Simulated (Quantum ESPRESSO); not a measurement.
# Infrared spectrum of Be₂C from first principles

Be₂C (space group Fm3̄m, No. 225), a = 4.325 Å. The modes were computed with PBE in Quantum ESPRESSO (a plane-wave cutoff of 1034 eV and 12 × 12 × 12 k-points), at the computed lattice constants. Each line is drawn with a width of 8 cm⁻¹, chosen for the plot; the lines are those of transverse modes, and the longitudinal ones of polar modes lie higher.

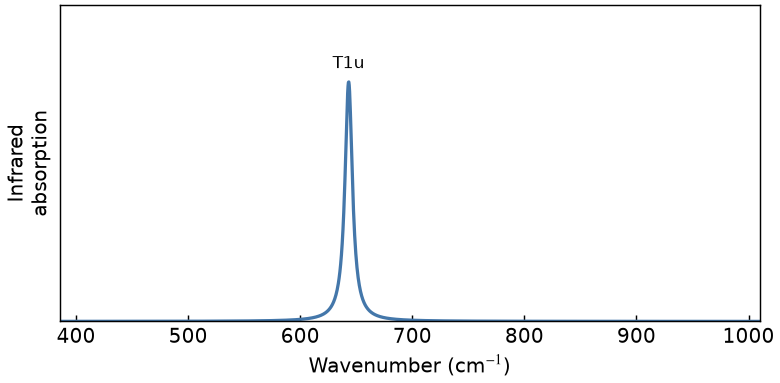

**At which wavenumber is the strongest infrared line?** 643.2 cm⁻¹.

**How many lines does the infrared spectrum show, counting those above 3 % of the strongest?** One, although there are 6 optical modes at the zone centre.

```
frequency (cm⁻¹)  modes  symmetry  infrared (strongest = 100)
           643.2      3       T1u                         100
           703.6      3       T2g                           0
```

Measured cost of this study's runs, whether or not they are used above (PBE, Be2C, 3 atoms, k-mesh 12×12×12, cutoff 76 Ry), on shared hosts:

| program | run | hardware | wall time |
| --- | --- | --- | --- |
| Quantum ESPRESSO's pw.x | SCF | 4 MPI ranks of Arm Neoverse V2 | 5.6 s |
| Quantum ESPRESSO's ph.x | phonons by linear response | 4 MPI ranks of Arm Neoverse V2 | 95 s |
| Quantum ESPRESSO's dynmat.x | zone-centre modes, IR and Raman | 1 thread of Arm Neoverse V2 | 0.45 s |

Each time is that of one step. Some steps read the files of earlier runs, which need not all be listed here.

[This study's Quantum ESPRESSO runs used version 7.5.]
